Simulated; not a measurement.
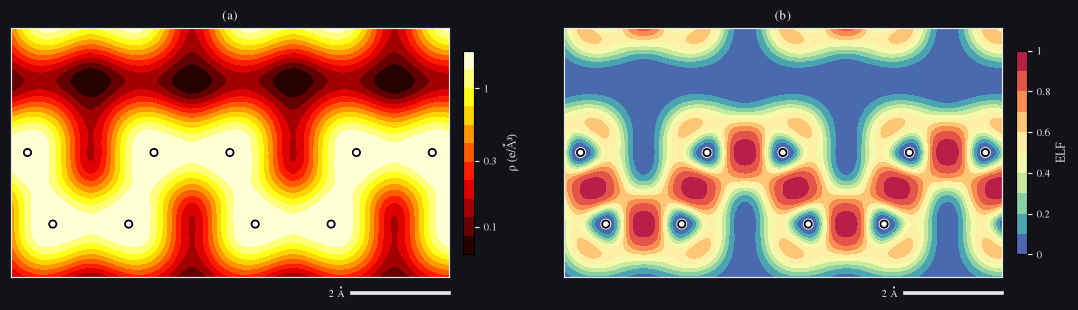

*C. (a) valence electron density; (b) electron localisation function on the (110) plane of the conventional cell. Circles mark the nuclei in the plane (C).*

Space group P6₃/mmc; computed pressure about −21 GPa in this cell.

All numbers below come from Kohn-Sham DFT of a periodic cell, revPBE with D4, built-in PAW.

In a PAW calculation such maps are meaningful between the atoms, not at the nuclei.

```
CELL_PARAMETERS angstrom
2.55529 0.00000 0.00000
-1.27764 2.21295 0.00000
0.00000 0.00000 4.17280
ATOMIC_POSITIONS crystal
C 0.66667 0.33333 0.93750
C 0.33333 0.66667 0.43750
C 0.66667 0.33333 0.56250
C 0.33333 0.66667 0.06250
```

**Describe what can be read from this map.**

The plane passes through C nuclei. C–C (1.56 Å): ρ is about 1.6 e/Å³ halfway; the ELF peaks at about 0.95 between the atoms; localised, covalent bonding. Between the atoms the lowest density in this plane is 0.06 e/Å³.

The revPBE+D4 single point behind this (4 atoms in its input) needed 1.4 s on 2 threads of Intel Xeon at 2.6 GHz (Ice Lake), with a peak memory of 0.34 GiB. The host was shared with other jobs. The program was a development build.
